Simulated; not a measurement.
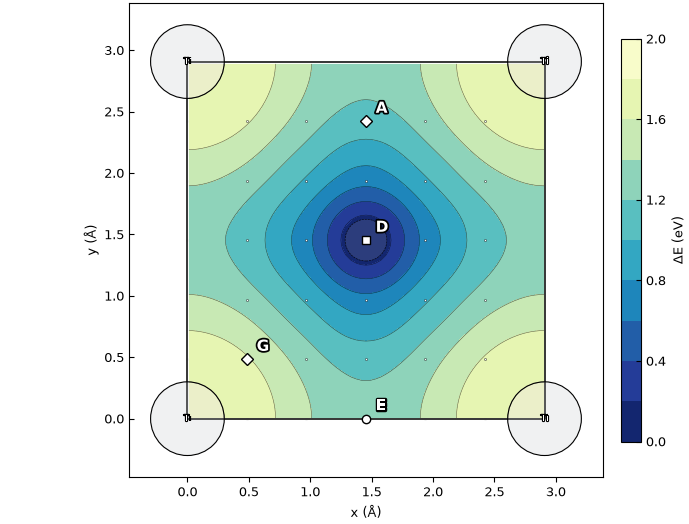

S on a Ti(100) slab cut from the Fm-3m phase, its upper half relaxed before the scan (3 atoms of substrate and one adsorbate in a 1 × 1 cell). S is moved over the surface cell; relaxed at each place: the height of the adsorbate's atoms; substrate rigid; the origin of the map has the adsorbate above Ti3. Places are given modulo a cell vector. The map is drawn in real space over the plane of the surface. The scan uses a 6 × 6 grid; 10 points were computed and 26 follow by symmetry. All energies are given in eV relative to the lowest grid point. With one adsorbate in each 1 × 1 cell, its nearest image is 2.9 Å away, so neighbouring adsorbates interact. The calculation used DFT PBE, scalar-relativistic, plane waves, PAW. Settings: cutoff 420 eV, k-mesh 9×9×1, gaussian smearing 0.1 eV, no spin polarisation.

Drawn: filled contours, dots at the grid points, labelled circles for the atoms of the top layer and small ones for the second layer, the outline of one cell of the plane, lettered points. Between grid points the surface is interpolated.

> Is G the lowest point of the computed grid?

No. G lies 1.62 eV above the lowest grid point, which is at a fourfold hollow over a second-layer Ti atom, (3/6, 3/6) of the cell vectors.

> What kind of point is each of D, E, G: minimum, saddle, maximum or slope?

D: minimum; E: saddle point; G: on a slope. (In these two coordinates alone; a stationary point may lie a little off the grid point.)

Time and hardware: the run behind this (4 atoms in its input) took 7.4 min (wall time) on one thread of Intel Xeon Platinum 8259CL (Skylake/Cascade Lake). The command was `dft run input.yaml --threads 1 --pin off --max-ram 3072MiB --backend cpu --events-out ev --progress --plain --runs-dir out`. The host was shared, and the program was a development build.
